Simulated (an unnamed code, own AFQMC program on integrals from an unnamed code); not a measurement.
**CH₂Si (singlet): AFQMC on the coupled-cluster ladder at scale of all distances = 1.279, cc-pVDZ**

Aim: compute CH₂Si (singlet) with auxiliary-field quantum Monte Carlo on the same integrals as coupled cluster, and set the energies side by side.

The runs use the unnamed code, Gaussian basis, and an in-house AFQMC program on its integrals; all values are calculated; cc-pVDZ, frozen cores.

The runs, in order: PBE (unrestricted); r2SCAN (unrestricted); PBE0 (unrestricted); B3LYP (unrestricted); wB97M-V (unrestricted); B2PLYP (unrestricted); CCSD(T) on RHF; CCSDT(Q) on RHF; Phaseless AFQMC, CISD trial on RHF; UHF; CCSD(T) on UHF; CCSDT(Q) on UHF; Phaseless AFQMC, CISD trial on UHF.

8 further runs of the same task are left out: 8 that didn't finish.

### 1 What is computed

The geometry derives from a PBE0/def2-TZVP stationary point (not a proven minimum). All distances are scaled together.

4 atoms, charge 0, spin multiplicity 1.

Atoms are counted from 1 here; the program's logs count them from 0.

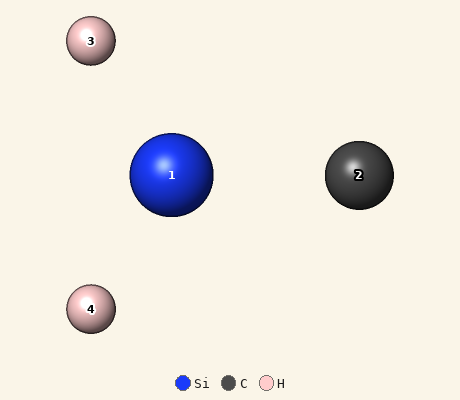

The geometry (silicon blue, carbon dark grey, hydrogen pink); atoms are numbered from 1 in the order of the file.

### 2 PBE (unrestricted)

in.yaml

```yaml
crystal:
  periodic: [false, false, false]
  atoms:
    - {symbol: Si, position_ang: [0.000000, 0.000000, 0.600694]}
    - {symbol: C, position_ang: [0.000000, 0.000000, -1.668954]}
    - {symbol: H, position_ang: [0.000000, 1.625967, 1.574755]}
    - {symbol: H, position_ang: [0.000000, -1.625967, 1.574755]}
basis:
  gaussian: {orbitals: cc-pVDZ}
magnetization: {spin_polarized: true, initial_magnetization: 0}
hamiltonian: {xc: {name: PBE}}
output: {orbitals: {seedname: orbitals}}
```

Command:

```bash
$ dft run in.yaml --threads 1 --pin off --events-out ev --progress --plain --max-ram 1382MiB
```

The program printed:

```text
Functional definition: PBE
  name "PBE"
  cite "Perdew, Burke & Ernzerhof, Phys. Rev. Lett. 77, 3865 (1996) doi:10.1103/PhysRevLett.77.3865"
  parent pbe
  parameter kappa = 0.804
  parameter beta = 0.06672455060314922
  exchange = pbe_x(kappa = kappa, mu = beta*pi^2/3)
  correlation = pbe_c(beta = beta)
534 factors; their error is unknown
mean field evaluation 1: about -8929.3844 eV, gradient 2.0e1 eV
mean field evaluation 2: about -8889.4920 eV, gradient 5.6e1 eV
mean field evaluation 4: about -8932.0568 eV, gradient 6.6e0 eV
mean field evaluation 8: about -8932.5072 eV, gradient 1.4e-1 eV
mean field evaluation 16: about -8932.4921 eV, gradient 4.1e-4 eV
mean field evaluation 32: about -8932.8306 eV, gradient 1.7e-5 eV
mean field evaluation 64: about -8930.1860 eV, gradient 5.4e0 eV
mean field evaluation 96: about -8932.4993 eV, gradient 2.9e-2 eV
mean field evaluation 128: about -8932.5866 eV, gradient 8.8e-1 eV
mean field evaluation 160: about -8931.8696 eV, gradient 4.3e0 eV
mean field -8932.83057104 eV, -328.2754685958 hartree, gradient 3.0e-6 eV, S^2 0.790588; 20 other end points of the search recorded, 0 dependent functions left out
reference -8932.83060034 eV, -328.2754696723 hartree; 11, 11 occupied and 31, 31 virtual orbitals, 534 factors
Total energy: -8932.83060034 eV, -328.2754696723 hartree
```

Wall time 8 s (1 thread of Arm Neoverse V2, shared host).

From the report: ⟨S²⟩ of the determinant 0.791 (pure singlet: 0.00). The determinant is far from a pure spin state, so its energy mixes those of several spin states (harmless only where they are near-degenerate, as at dissociation).

### 3 r2SCAN (unrestricted)

Edit in.yaml of step 2 so:

```diff
@@ -10,3 +10,2 @@
 magnetization: {spin_polarized: true, initial_magnetization: 0}
-hamiltonian: {xc: {name: PBE}}
-output: {orbitals: {seedname: orbitals}}
+hamiltonian: {xc: {name: r2SCAN}}
```

Launched as before.

The program printed, shortened:

```text
Functional definition: r2SCAN
  name "r2SCAN"
  cite "Furness, Kaplan, Ning, Perdew & Sun, J. Phys. Chem. Lett. 11, 8208 (2020) doi:10.1021/acs.jpclett.0c02405"
  cite "Furness, Kaplan, Ning, Perdew & Sun, J. Phys. Chem. Lett. 11, 9248 (2020) doi:10.1021/acs.jpclett.0c03077"
  parent r2scan
[...]
534 factors; their error is unknown
[...]
mean field -8936.73789791 eV, -328.4190602097 hartree, gradient 9.1e-6 eV, S^2 1.024328; 11 other end points of the search recorded, 0 dependent functions left out
reference -8936.73790728 eV, -328.4190605539 hartree; 11, 11 occupied and 31, 31 virtual orbitals, 534 factors
Total energy: -8936.73790728 eV, -328.4190605539 hartree
```

Wall time 15 s (1 thread of Arm Neoverse V2, shared host).

From the report: ⟨S²⟩ of the determinant 1.024 (pure singlet: 0.00). The determinant is far from a pure spin state, so its energy mixes those of several spin states (harmless only where they are near-degenerate, as at dissociation).

### 4 PBE0 (unrestricted)

Edit in.yaml of step 3 so:

```diff
@@ -10,2 +10,3 @@
 magnetization: {spin_polarized: true, initial_magnetization: 0}
-hamiltonian: {xc: {name: r2SCAN}}
+hamiltonian: {xc: {name: PBE0}}
+output: {orbitals: {seedname: orbitals}}
```

Launched as before.

The program printed, shortened:

```text
Functional definition: PBE0
  name "PBE0"
  cite "Adamo & Barone, J. Chem. Phys. 110, 6158 (1999) doi:10.1063/1.478522"
  cite "Perdew, Burke & Ernzerhof, Phys. Rev. Lett. 77, 3865 (1996) doi:10.1103/PhysRevLett.77.3865"
  parent pbe
[...]
406 factors; integrals over basis functions are off by at most 1.2e-3 eV
[...]
mean field -8933.22791531 eV, -328.2900707285 hartree, gradient 2.7e-6 eV, S^2 1.017506; 11 other end points of the search recorded, 0 dependent functions left out
reference -8933.22793798 eV, -328.2900715612 hartree; 11, 11 occupied and 31, 31 virtual orbitals, 406 factors
Total energy: -8933.22793798 eV, -328.2900715612 hartree
```

Run time: 7 s. Hardware: 1 thread of Arm Neoverse V2, shared host.

From the report: ⟨S²⟩ of the determinant 1.018 (pure singlet: 0.00). The determinant is far from a pure spin state, so its energy mixes those of several spin states (harmless only where they are near-degenerate, as at dissociation).

### 5 B3LYP (unrestricted)

Edit in.yaml of step 4 so:

```diff
@@ -10,3 +10,2 @@
 magnetization: {spin_polarized: true, initial_magnetization: 0}
-hamiltonian: {xc: {name: PBE0}}
-output: {orbitals: {seedname: orbitals}}
+hamiltonian: {xc: {name: B3LYP}}
```

Launched as before.

The program printed, shortened:

```text
Functional definition: B3LYP
  name "B3LYP"
  cite "Stephens, Devlin, Chabalowski & Frisch, J. Phys. Chem. 98, 11623 (1994) doi:10.1021/j100096a001"
  cite "Becke, Phys. Rev. A 38, 3098 (1988) doi:10.1103/PhysRevA.38.3098"
  cite "Lee, Yang & Parr, Phys. Rev. B 37, 785 (1988) doi:10.1103/PhysRevB.37.785"
  cite "Vosko, Wilk & Nusair, Can. J. Phys. 58, 1200 (1980) doi:10.1139/p80-159"
[...]
406 factors; integrals over basis functions are off by at most 1.2e-3 eV
[...]
mean field -8938.71274523 eV, -328.4916345101 hartree, gradient 3.7e-6 eV, S^2 0.982325; 12 other end points of the search recorded, 0 dependent functions left out
reference -8938.71295747 eV, -328.4916423098 hartree; 11, 11 occupied and 31, 31 virtual orbitals, 406 factors
Total energy: -8938.71295747 eV, -328.4916423098 hartree
```

Wall time 6 s (1 thread of Arm Neoverse V2, shared host).

From the report: ⟨S²⟩ of the determinant 0.982 (pure singlet: 0.00). The determinant is far from a pure spin state, so its energy mixes those of several spin states (harmless only where they are near-degenerate, as at dissociation).

### 6 wB97M-V (unrestricted)

Edit in.yaml of step 5 so:

```diff
@@ -10,2 +10,3 @@
 magnetization: {spin_polarized: true, initial_magnetization: 0}
-hamiltonian: {xc: {name: B3LYP}}
+hamiltonian: {xc: {name: wB97M-V}}
+output: {orbitals: {seedname: orbitals}}
```

The command is unchanged.

The program printed, shortened:

```text
Functional definition: wB97M-V
  name "wB97M-V"
  cite "Mardirossian & Head-Gordon, J. Chem. Phys. 144, 214110 (2016) doi:10.1063/1.4952647"
  cite "Becke, J. Chem. Phys. 107, 8554 (1997) doi:10.1063/1.475007"
  cite "Vydrov & Van Voorhis, J. Chem. Phys. 133, 244103 (2010) doi:10.1063/1.3521275"
  # Of w^i u^j: cxij and so on, Table III.
[...]
  gx(w, u) = 1 - cx + cx01*u + cx10*w
  gss(w, u) = css00 + css04*u^4 + css10*w + css20*w^2 + css43*w^4*u^3
  gos(w, u) = cos00 + cos10*w + (cos20 + cos21*u)*w^2 + (cos60 + cos61*u)*w^6
[...]
      + integral(e_c_pw_mod_opposite_spin*gos(b97_w_opposite, b97_u_opposite)) + vv10(b, c)
406 factors; integrals over basis functions are off by at most 1.2e-3 eV
142 factors; integrals over basis functions are off by at most 2.2e-5 eV
[...]
mean field -8936.42127292 eV, -328.4074244561 hartree, gradient 8.4e-6 eV, S^2 0.966479; 11 other end points of the search recorded, 0 dependent functions left out
reference -8936.42130639 eV, -328.4074256860 hartree; 11, 11 occupied and 31, 31 virtual orbitals, 406 factors
Total energy: -8936.42130639 eV, -328.4074256860 hartree
```

Wall time 26 s (1 thread of Arm Neoverse V2, shared host).

From the report: ⟨S²⟩ of the determinant 0.966 (pure singlet: 0.00). The determinant is far from a pure spin state, so its energy mixes those of several spin states (harmless only where they are near-degenerate, as at dissociation).

### 7 B2PLYP (unrestricted)

Edit in.yaml of step 6 so:

```diff
@@ -10,3 +10,3 @@
 magnetization: {spin_polarized: true, initial_magnetization: 0}
-hamiltonian: {xc: {name: wB97M-V}}
-output: {orbitals: {seedname: orbitals}}
+hamiltonian: {xc: {name: B2PLYP}}
+correlation: {electrons: outside_noble_gas}
```

The command is unchanged.

The program printed, shortened:

```text
Functional definition: B2PLYP
  name "B2PLYP"
  cite "Grimme, J. Chem. Phys. 124, 034108 (2006) doi:10.1063/1.2148954"
  cite "Becke, Phys. Rev. A 38, 3098 (1988) doi:10.1103/PhysRevA.38.3098"
  cite "Lee, Yang & Parr, Phys. Rev. B 37, 785 (1988) doi:10.1103/PhysRevB.37.785"
[...]
406 factors; integrals over basis functions are off by at most 1.2e-3 eV
[...]
mean field -8931.39253042 eV, -328.2226215775 hartree, gradient 1.4e-6 eV, S^2 1.056352; 13 other end points of the search recorded, 0 dependent functions left out
6 core orbitals not correlated: weight in the atoms' cores, before any rotation towards them, 1.000 or more for the frozen orbitals, at most 0.000 for the correlated occupied ones
reference -8931.39266342 eV, -328.2226264651 hartree; 5, 5 occupied and 31, 31 virtual orbitals, 406 factors
second order -6.68249137 eV of doubles, -0.00000000 eV of singles
Total energy: -8933.19693609 eV, -328.2889322628 hartree
```

It took 9.5 s on 1 thread of Arm Neoverse V2, shared host.

From the report: ⟨S²⟩ of the determinant 1.056 (pure singlet: 0.00). The determinant is far from a pure spin state, so its energy mixes those of several spin states (harmless only where they are near-degenerate, as at dissociation).

### 8 CCSD(T) on RHF

Edit in.yaml of step 7 so:

```diff
@@ -9,4 +9,3 @@
   gaussian: {orbitals: cc-pVDZ}
-magnetization: {spin_polarized: true, initial_magnetization: 0}
-hamiltonian: {xc: {name: B2PLYP}}
-correlation: {electrons: outside_noble_gas}
+magnetization: {spin_polarized: false}
+correlation: {method: ccsd_t, electrons: outside_noble_gas, hamiltonian_folder: ham}
```

The command is unchanged.

The program printed, shortened:

```text
Functional definition: HF
  name "HF"
  cite "Fock, Z. Phys. 61, 126 (1930) doi:10.1007/BF01340294"
  parent pbe
[...]
406 factors; integrals over basis functions are off by at most 1.2e-3 eV
[...]
mean field -8914.45287805 eV, -327.6001008352 hartree, gradient 5.5e-6 eV, S^2 0.000000; 11 other end points of the search recorded, 0 dependent functions left out; unrestricted orbitals would lower it
[...]
determinant -8914.45287805 eV, -327.6001008352 hartree, with singles and doubles -8921.87566777 eV, -327.8728833259 hartree
determinant -8913.61164165 eV, -327.5691859677 hartree, with singles and doubles -8920.13376988 eV, -327.8088697594 hartree
determinant -8909.67650375 eV, -327.4245723173 hartree, with singles and doubles -8916.27652470 eV, -327.6671186134 hartree
unrestricted determinant -8915.94857278 eV, -327.6550666026 hartree, S^2 1.3729
6 core orbitals not correlated: weight in the atoms' cores, before any rotation towards them, 1.000 or more for the frozen orbitals, at most 0.000 for the correlated occupied ones
reference -8914.45287805 eV, -327.6001008352 hartree; 5, 5 occupied and 31, 31 virtual orbitals, 406 factors
second order -5.98501513 eV of doubles, -0.00000000 eV of singles
cycle   1  -7.42267341 eV  change    1.2e-4 eV  update   4.9e-3
[...]
cycle  10  -7.42535190 eV  change    3.3e-6 eV  update   7.5e-6
perturbative correction -0.57662968 eV, -0.0211907498 hartree
Total energy: -8922.45485963 eV, -327.8941682341 hartree
```

It took 3.2 s on 1 thread of Arm Neoverse V2, shared host.

From the report: correlation -8.0020 eV; T1 0.079; largest double amplitude 0.26.

This run also writes the integrals to the folder ham.

### 9 CCSDT(Q) on RHF

Edit in.yaml of step 8 so:

```diff
@@ -10,2 +10,2 @@
 magnetization: {spin_polarized: false}
-correlation: {method: ccsd_t, electrons: outside_noble_gas, hamiltonian_folder: ham}
+correlation: {method: ccsdt_q, electrons: outside_noble_gas}
```

Same command.

The program printed, shortened:

```text
Functional definition: HF
  name "HF"
  cite "Fock, Z. Phys. 61, 126 (1930) doi:10.1007/BF01340294"
  parent pbe
[...]
774 factors; integrals over basis functions are off by at most 2.0e-7 eV
[...]
mean field -8914.45287703 eV, -327.6001007977 hartree, gradient 5.6e-6 eV, S^2 0.000000; 11 other end points of the search recorded, 0 dependent functions left out; unrestricted orbitals would lower it
[...]
determinant -8914.45287703 eV, -327.6001007977 hartree, with singles and doubles -8921.87569882 eV, -327.8728844671 hartree
determinant -8913.61164704 eV, -327.5691861658 hartree, with singles and doubles -8920.13381990 eV, -327.8088715974 hartree
determinant -8909.67652161 eV, -327.4245729735 hartree, with singles and doubles -8916.27657178 eV, -327.6671203434 hartree
unrestricted determinant -8915.94859216 eV, -327.6550673148 hartree, S^2 1.3729
6 core orbitals not correlated: weight in the atoms' cores, before any rotation towards them, 1.000 or more for the frozen orbitals, at most 0.000 for the correlated occupied ones
reference -8914.45287703 eV, -327.6001007977 hartree; 5, 5 occupied and 31, 31 virtual orbitals, 774 factors
second order -5.98510759 eV of doubles, -0.00000000 eV of singles
cycle   1  -6.54324266 eV  change   -5.6e-1 eV  update   1.9e-1
[...]
cycle  26  -8.00959863 eV  change   -3.4e-7 eV  update   7.6e-7
perturbative correction -0.09906014 eV, -0.0036403928 hartree
Total energy: -8922.56153580 eV, -327.8980885113 hartree
```

Wall time 7.5 s (1 thread of Arm Neoverse V2, shared host).

From the report: correlation -8.1087 eV; T1 0.084; largest double amplitude 0.33.

### 10 Phaseless AFQMC, CISD trial on RHF

It reads the integrals that the CCSD(T) run on this determinant wrote.

Command:

```bash
$ afqmc ham --method phaseless --trial cisd --walkers 60 --populations 1 --least-time 40 --time-step 0.005 --steps-per-block 50 --equilibration-blocks 40 --max-blocks 300 --target-error 0.00076 --factor-cut 1e-05 --seed 3979 --release-times 0.24,0.51,0.99,1.62,2.4 --release-step 0.03 --release-every 4 --taylor-order 6
```

The program printed:

```text
orbitals 36  electrons 5 5  factors 255 of 406
reference energy -327.60010084 Eh
CCSD correlation -0.27287588 Eh in 16 cycles, weight of the determinant in the CISD state 0.7098
energy of the start -327.872977 Eh
 block  time / (1/Eh)  mean weight  energy / Eh
     1     0.250  0.9990  -327.867567
     2     0.500  0.9997  -327.867137
     3     0.750  0.9978  -327.870466
     4     1.000  1.0001  -327.870704
     5     1.250  1.0009  -327.870362
     6     1.500  1.0016  -327.873870
     7     1.750  1.0013  -327.874585
     8     2.000  1.0002  -327.875744
     9     2.250  1.0002  -327.882429
    10     2.500  0.9992  -327.886524
    17     4.250  0.9989  -327.878768
    25     6.250  0.9994  -327.886053
    33     8.250  1.0003  -327.901774
    41    10.250  0.9994  -327.880289
    49    12.250  1.0015  -327.895022
    57    14.250  0.9991  -327.884341
    65    16.250  0.9984  -327.912526
    73    18.250  1.0016  -327.876451
    81    20.250  1.0007  -327.880877
    89    22.250  0.9999  -327.892661
    97    24.250  1.0018  -327.885336
   105    26.250  0.9987  -327.880940
   113    28.250  1.0003  -327.885737
   121    30.250  0.9989  -327.884781
   129    32.250  1.0014  -327.885086
   137    34.250  0.9986  -327.898691
   145    36.250  0.9984  -327.894462
   153    38.250  0.9975  -327.889190
   161    40.250  1.0012  -327.890339
   169    42.250  0.9997  -327.891958
   177    44.250  0.9981  -327.885078
   185    46.250  0.9982  -327.887217
   193    48.250  1.0014  -327.881419
   201    50.250  0.9995  -327.866671
   209    52.250  1.0018  -327.889612
   217    54.250  0.9991  -327.888366
   225    56.250  0.9998  -327.906254
   233    58.250  0.9999  -327.881102
   241    60.250  1.0009  -327.889048
   249    62.250  1.0028  -327.877689
   257    64.250  1.0011  -327.894457
   265    66.250  1.0030  -327.898651
   273    68.250  0.9970  -327.906245
   281    70.250  0.9984  -327.897542
   289    72.250  1.0004  -327.899019
   297    74.250  0.9989  -327.889489
   305    76.250  0.9977  -327.895321
   313    78.250  0.9992  -327.876521
   321    80.250  1.0007  -327.880937
   329    82.250  0.9979  -327.889557
   337    84.250  1.0004  -327.878158
blocks merged  error / Eh  count
     1  0.000584  300
     2  0.000719  150
     4  0.000858  75
     8  0.001038  37
    16  0.001212  18
    32  0.001102  9
released: time / (1/Eh)  energy / Eh  error  mean overlap
  0.24  -327.891219  0.001267  0.9968
  0.51  -327.891621  0.001563  0.9980
  0.99  -327.893033  0.001025  1.0061
  1.62  -327.891740  0.001757  1.0268
  2.40  -327.895382  0.002270  1.0484
energy -327.889497 +/- 0.001212 Eh
```

Energy -8922.3277 ± 0.0330 eV. Caveats: constraint bias not in the error; error above the target.

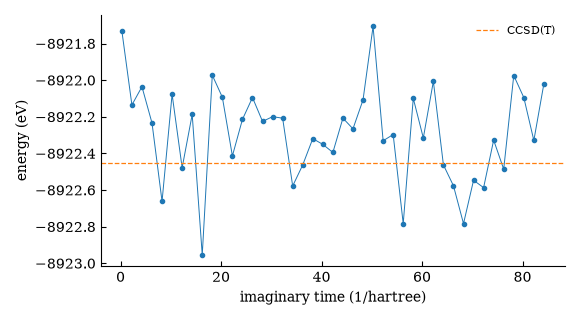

Block energies along the walk.

### 11 UHF

Edit in.yaml of step 9 so:

```diff
@@ -9,3 +9,4 @@
   gaussian: {orbitals: cc-pVDZ}
-magnetization: {spin_polarized: false}
-correlation: {method: ccsdt_q, electrons: outside_noble_gas}
+magnetization: {spin_polarized: true, initial_magnetization: 0}
+hamiltonian: {xc: hf}
+output: {orbitals: {seedname: orbitals}}
```

Command:

```bash
$ dft run in.yaml --threads 1 --pin off --events-out ev --progress --plain --max-ram 1382MiB
```

The program printed, shortened:

```text
Functional definition: HF
  name "HF"
  cite "Fock, Z. Phys. 61, 126 (1930) doi:10.1007/BF01340294"
  parent pbe
[...]
406 factors; integrals over basis functions are off by at most 1.2e-3 eV
[...]
mean field -8915.94857278 eV, -327.6550666028 hartree, gradient 6.9e-6 eV, S^2 1.372928; 12 other end points of the search recorded, 0 dependent functions left out
reference -8915.94857278 eV, -327.6550666028 hartree; 11, 11 occupied and 31, 31 virtual orbitals, 406 factors
Total energy: -8915.94857278 eV, -327.6550666028 hartree
```

Wall time 1.5 s (1 thread of Arm Neoverse V2, shared host).

From the report: ⟨S²⟩ of the determinant 1.373 (pure singlet: 0.00). The determinant is far from a pure spin state, so its energy mixes those of several spin states (harmless only where they are near-degenerate, as at dissociation).

### 12 CCSD(T) on UHF

Edit in.yaml of step 11 so:

```diff
@@ -10,3 +10,2 @@
 magnetization: {spin_polarized: true, initial_magnetization: 0}
-hamiltonian: {xc: hf}
-output: {orbitals: {seedname: orbitals}}
+correlation: {method: ccsd_t, electrons: outside_noble_gas, hamiltonian_folder: ham}
```

Launched as before.

The program printed, shortened:

```text
Functional definition: HF
  name "HF"
  cite "Fock, Z. Phys. 61, 126 (1930) doi:10.1007/BF01340294"
  parent pbe
[...]
406 factors; integrals over basis functions are off by at most 1.2e-3 eV
[...]
mean field -8915.94857278 eV, -327.6550666028 hartree, gradient 2.4e-6 eV, S^2 1.372927; 31 other end points of the search recorded, 0 dependent functions left out
determinant -8915.94857278 eV, -327.6550666028 hartree, with singles and doubles -8921.87996970 eV, -327.8730414189 hartree
determinant -8915.83802020 eV, -327.6510038703 hartree, with singles and doubles -8921.81754516 eV, -327.8707473595 hartree
determinant -8915.22820780 eV, -327.6285936781 hartree, with singles and doubles -8920.67323063 eV, -327.8286945761 hartree
determinant -8914.75926499 eV, -327.6113603477 hartree, with singles and doubles -8920.39444789 eV, -327.8184494995 hartree
[...]
determinant -8913.69514824 eV, -327.5722547784 hartree, with singles and doubles -8920.03431710 eV, -327.8052149370 hartree
determinant -8913.61164164 eV, -327.5691859674 hartree, with singles and doubles -8920.13405122 eV, -327.8088800983 hartree
determinant -8915.94857278 eV, -327.6550666028 hartree, with singles and doubles -8921.91596706 eV, -327.8743642975 hartree
determinant -8915.83802020 eV, -327.6510038703 hartree, with singles and doubles -8921.90850246 eV, -327.8740899786 hartree
6 core orbitals not correlated: weight in the atoms' cores, before any rotation towards them, 1.000 or more for the frozen orbitals, at most 0.000 for the correlated occupied ones
reference -8915.83802020 eV, -327.6510038703 hartree; 5, 5 occupied and 31, 31 virtual orbitals, 406 factors
second order -4.28448613 eV of doubles, -0.00000000 eV of singles
cycle   1  -6.07047827 eV  change    4.0e-6 eV  update   4.2e-6
perturbative correction -0.33997371 eV, -0.0124938033 hartree
Total energy: -8922.24847218 eV, -327.8865836355 hartree
```

Run time: 12 s. Hardware: 1 thread of Arm Neoverse V2, shared host.

From the report: ⟨S²⟩ of the determinant 1.190 (pure singlet: 0.00); correlation -6.4105 eV; T1 0.086; largest double amplitude 0.20. The determinant is far from a pure spin state, so its energy mixes those of several spin states (harmless only where they are near-degenerate, as at dissociation).

This run also writes the integrals to the folder ham.

[end of part 1 of 2]
